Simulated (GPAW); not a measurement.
# LiBr: optical spectrum from first principles

Aim: the dielectric function of LiBr, and the optical constants that follow from it.

Method: DFT, PBE, plane-wave PAW (GPAW data sets), scalar-relativistic, RPA, optical limit, in GPAW 26.7.0.

## 1. Starting point

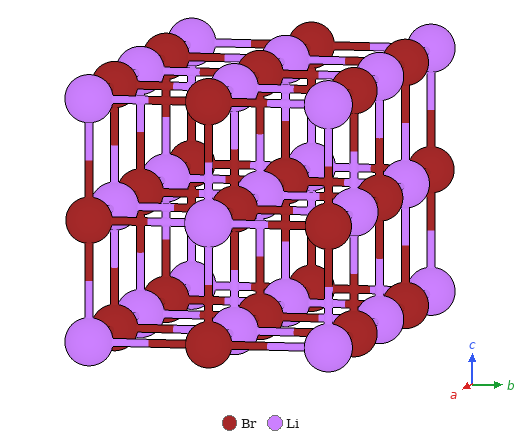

The cell as given, slightly off an axis (bromine red, lithium purple). 2×1×1 cells are drawn. This picture shows the conventional cell, with its axes. Some periodic images of atoms are drawn too.

Coordinates:

```xyz
2
Lattice="0.0000 2.7506 2.7506 2.7506 0.0000 2.7506 2.7506 2.7506 0.0000" Properties=species:S:1:pos:R:3 pbc="T T T"
Br    2.7506    2.7506    2.7506
Li    0.0000    0.0000    0.0000
```

## 2. Bands for the response

At the fixed density, many empty bands are solved on the mesh of the response, since the spectrum sums over them.

This step: DFT, PBE, plane-wave PAW (GPAW data sets), scalar-relativistic, bands at fixed density (GPAW 26.7.0).

nscf.py reads:

```python
from ase.dft.bandgap import bandgap
from gpaw import GPAW, FermiDirac

calc = GPAW('gs.gpw').fixed_density(kpts={'size': (11, 11, 11), 'gamma': True}, nbands=32, convergence={'bands': 26},
                                    occupations=FermiDirac(0.001), txt='nscf.txt')
print('gap (eV)', bandgap(calc, output=None)[0])
print('direct gap (eV)', bandgap(calc, direct=True, output=None)[0])
print('top band over the Fermi level (eV)', min(calc.get_eigenvalues(kpt=k)[25] for k in range(len(calc.get_ibz_k_points()))) - calc.get_fermi_level())
calc.write('full.gpw', mode='all')
```

Started as:

```
OMP_NUM_THREADS=1 python nscf.py
```

Numbers of over 12 decimals in the logs are rounded to 6 here.

The program printed:

```text
Diagonalizing LCAO Hamiltonian
Converting LCAO to pw mode
convergence criteria:
- Maximum integral of absolute [eigenst]ate change: 4e-08 eV^2 / valence electron
maximum number of iterations: 150

SCF iterations
|iter     |      energy | eigst |  dens |
|iter:   1||             | +3.51 |       |
|iter:   2||             | +1.80 |       |
|iter:   3||             | -0.54 |       |
|iter:   4||             | -2.00 |       |
|iter:   5||             | -3.57 |       |
|iter:   6||             | -4.70 |       |
|iter:   7||             | -6.14 |       |
|iter:   8||             | -6.98 |       |
|iter:   9||             | -7.64c|       |
SCF steps: 9
  __  _  _
 | _ |_)|_||  |
 |__||  | ||/\| - 26.7.0

Versions:
  Python: 3.12.14
  ASE:    3.29.0
  Numpy:  2.5.5
  Scipy:  1.18.1
  Libxc:  7.0.0

Input parameters:
  mode=PW(ecut=500.0),
  convergence={'bands': 26},
  gpts=array([21, 21, 21]),
  kpts=MonkhorstPack(size=(11, 11, 11), gamma=True),
  maxiter=150,
  nbands=32,
  occupations=Occupations(name='fermi-dirac', width=0.001, fixmagmom=False),
  parallel={},
  xc=XC(name='PBE')

--- standard output ---
gap (eV) 4.930098
direct gap (eV) 4.936329
top band over the Fermi level (eV) 29.609118
```

The job ended after 29 s (1 thread of Arm Neoverse V2, shared host; peak memory 0.17 GiB).

Numbers from this step:

| Item | Value |
| --- | --- |
| gap on the k-mesh | 4.930 eV |
| direct gap on the mesh | 4.936 eV |

## 3. Dielectric function, RPA

Transitions between filled and empty bands, summed over the zone, give the optical response, so mesh, band count and broadening shape it.

The induced potential is part of this response.

This step: DFT, PBE, plane-wave PAW (GPAW data sets), scalar-relativistic, RPA, optical limit (GPAW 26.7.0).

df.py reads:

```python
from gpaw.response.df import DielectricFunction

df = DielectricFunction('full.gpw', frequencies={'type': 'nonlinear', 'domega0': 0.03, 'omega2': 8},
                        ecut=50,
                        eta=0.15,
                        nbands=26,
                        txt='df.txt')
for direction in ['x']:
    df.get_dielectric_function(xc='RPA', direction=direction, filename=f'df_{direction}.csv')
```

Started as:

```
OMP_NUM_THREADS=1 python df.py
```

The program printed:

```text
Using integrator: PointIntegrator
NonLinearFrequencyDescriptor(from 0.000 to 51.418 eV, 469 points)
Nonperiodic BCs:  [False False False]
Using integrator: PointIntegrator
NonLinearFrequencyDescriptor(from 0.000 to 51.418 eV, 469 points)
Nonperiodic BCs:  [False False False]

Calculating chi0 body with:
    Ground state adapter containing:
    Number of spins: 1
    Number of kpoints: 1331
    Number of irreducible kpoints: 56
    Number of completely occupied states: 4
    Number of partially occupied states: 4

    Linear response parametrization:
    q_c: [0.0, 0.0, 0.0]
    Number of frequency points: 469
    Planewave cutoff: 50.0
    Number of bands: 26
    Number of planewaves: 27
    Broadening (eta): 0.15

Integrating chi0 body.

Symmetries of q_c:
    Direct symmetries (Uq -> q): 48
    Indirect symmetries (TUq -> q): 0
In total 48 allowed symmetries.

56 groups of equivalent kpoints. 95.792637% reduction.

Integral kind: spectral function

Calculating chi0 optical extensions with:
    Ground state adapter containing:
    Number of spins: 1
    Number of kpoints: 1331
    Number of irreducible kpoints: 56
    Number of completely occupied states: 4
    Number of partially occupied states: 4

    Linear response parametrization:
    Number of frequency points: 469
    Planewave cutoff: 50.0
    Number of bands: 26
    Number of planewaves: 27
    Broadening (eta): 0.15
Integrating chi0 head and wings.

Symmetries of q_c:
    Direct symmetries (Uq -> q): 48
    Indirect symmetries (TUq -> q): 0
In total 48 allowed symmetries.

56 groups of equivalent kpoints. 95.792637% reduction.

Integral kind: spectral function wings
```

It took 4.3 s on 1 thread; peak memory 0.18 GiB.

Numbers from this step:

```
electronic dielectric constant ε∞, mean over x, y and z (by symmetry where fewer were run) : 3.136
main peak of Im epsilon, first axis                                                        : 7.778 eV
```

The Im ε, E ∥ x has structure finer than the step of the table below, so its rows give means over 1 eV, whole bins alone (the curve runs from 0 to 14.0 eV). Peaks (eV: height): 7.0: 4.63, 7.8: 5.88, 8.9: 4.10.

Values under the direct gap are tails of Lorentzian lines. Im ε, E ∥ x against photon energy; means over each step:

```
photon energy (eV)  Im ε, E ∥ x
                 1      0.00965
                 2       0.0218
                 3       0.0415
                 4       0.0873
                 5        0.447
                 6         2.46
                 7         3.92
                 8         4.06
                 9         3.66
                10         3.41
                11         3.11
                12         2.40
                13         1.22
```

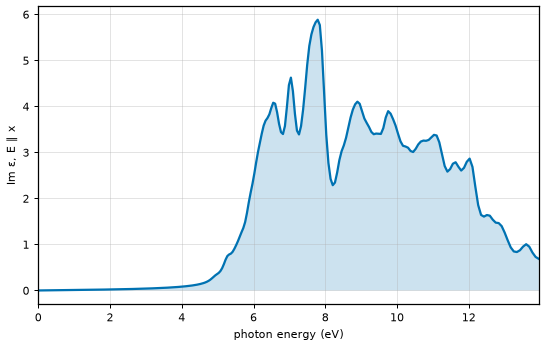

Im ε, E ∥ x against photon energy.

The Re ε, E ∥ x by photon energy:

```
photon energy (eV)  Re ε, E ∥ x
                 0         3.14
                 1         3.17
                 2         3.27
                 3         3.47
                 4         3.85
                 5         4.76
                 6         5.95
                 7         4.07
                 8      -0.0879
                 9         1.33
                10        0.409
                11        0.144
                12       -0.685
                13       -0.851
```

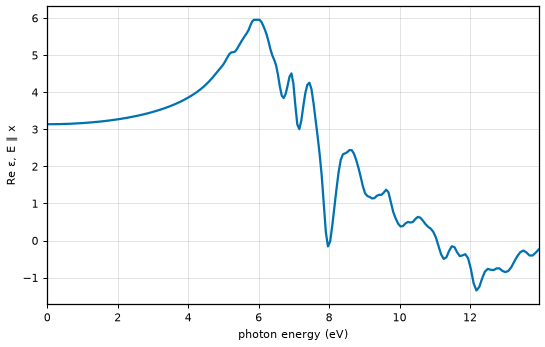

Re ε, E ∥ x against photon energy.

The reflectivity at normal incidence, E ∥ x has structure finer than the step of the table below, so its rows give means over 1 eV, whole bins alone (the curve runs from 0 to 14.0 eV). Peaks (eV: height): 7.0: 22.4, 7.9: 30.7, 11.3: 28.3, 12.3: 39.5, 13.2: 38.9, 13.8: 30.9.

The reflectivity at normal incidence, E ∥ x by photon energy; means over each step:

```
photon energy (eV)  reflectivity at normal incidence, E ∥ x (%)
                 1                                         7.88
                 2                                         8.29
                 3                                         9.11
                 4                                         10.6
                 5                                         13.9
                 6                                         19.3
                 7                                         20.2
                 8                                         21.9
                 9                                         20.0
                10                                         21.6
                11                                         24.3
                12                                         31.1
                13                                         33.7
```

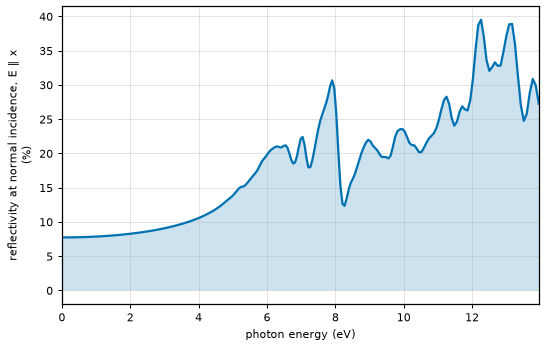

Reflectivity at normal incidence, E ∥ x against photon energy.

Table of refractive index n and extinction k by photon energy:

```
photon energy (eV)      n        k
                 0   1.77        0
                 1   1.78  0.00269
                 2   1.81  0.00596
                 3   1.86   0.0109
                 4   1.96   0.0211
                 5   2.18   0.0836
                 6   2.49    0.492
                 7   2.25     1.00
                 8   1.36     1.39
                 9   1.66     1.19
                10   1.40     1.24
                11   1.32     1.27
                12   1.06     1.34
                13  0.577     1.09
```

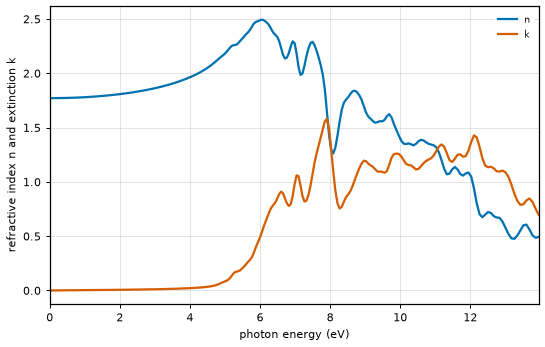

Refractive index n and extinction k, plotted against photon energy.

Values under the direct gap are tails of Lorentzian lines. Table of loss function −Im 1/ε at q → 0, E ∥ x by energy loss; read off at these points:

```
energy loss (eV)  loss function −Im 1/ε at q → 0, E ∥ x
             0.0                                      0
             1.0                                 9.5e-4
             2.0                                0.00202
             3.0                                0.00338
             4.0                                0.00557
             5.0                                 0.0160
             6.0                                 0.0591
             7.0                                  0.122
             8.0                                  0.268
             8.1                                  0.356
             9.0                                  0.227
            10.0                                  0.284
            11.0                                  0.297
            12.0                                  0.332
            13.0                                  0.546
            13.4                                  0.994
```

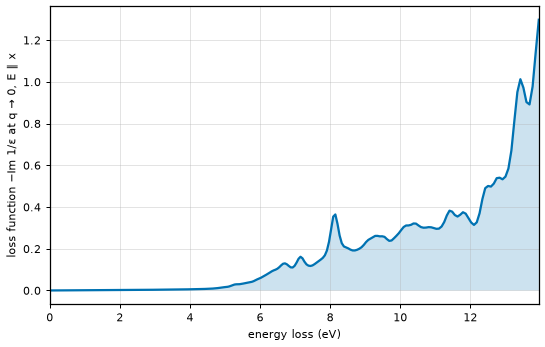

Loss function −Im 1/ε at q → 0, E ∥ x, plotted against energy loss.

At chosen wavelengths:

```
wavelength (nm)     n      k  R (%)     1/α
           1064  1.78  0.003    7.9   27 µm
            800  1.79  0.004    8.1   15 µm
            633  1.81  0.006    8.3  8.7 µm
            532  1.82  0.007    8.5  5.8 µm
            450  1.85  0.009    8.8  3.8 µm
            308  1.97  0.021   10.6  1.1 µm
            193  2.36  0.806   20.9   19 nm
```

Below the direct gap, k and the depth come from the tails of the Lorentzian lines, not from transitions.

Rows near the edge hang on the gap, which this functional as a rule makes too small, and phonon-assisted absorption is left out.

## 4. Outcome

| Item | Value |
| --- | --- |
| electronic dielectric constant ε∞, mean over x, y and z (by symmetry where fewer were run) (RPA) | 3.14 |
| main peak of Im epsilon, first axis | 7.78 eV |

At this level (PBE, RPA) LiBr has ε∞ = 3.14 and n = 1.78 at 1550 nm, and Im ε peaks at 7.8 eV. On the mesh the gap is 4.93 eV and the least direct gap 4.94 eV. Local fields change the static value along x from 3.71 to 3.14 (-15 %). Distinct maxima of Im ε, read by a parabola through the highest points, lie at 6.57 eV (4.1), 7.03 eV (4.6), 7.78 eV (5.9) and 8.90 eV (4.1). Excitons and phonon-assisted transitions are missing; PBE gaps are as a rule too small, which pulls the onset down and ε∞ up. The sum runs over mesh points, so small or evenly spaced maxima can still be ripples of the mesh.

[Machine, clock and banner lines and Python warnings are left out of the logs.]

[Logs are printed without paths, hosts, clocks, repeated set-up lines and the standing remarks that a program may print on its own settings, such as how far it seeks lower states.]

[Hosts, paths, dates, database ids (printed as entryN), source tags and the programs' standing remarks are cut or masked in the printed files.]
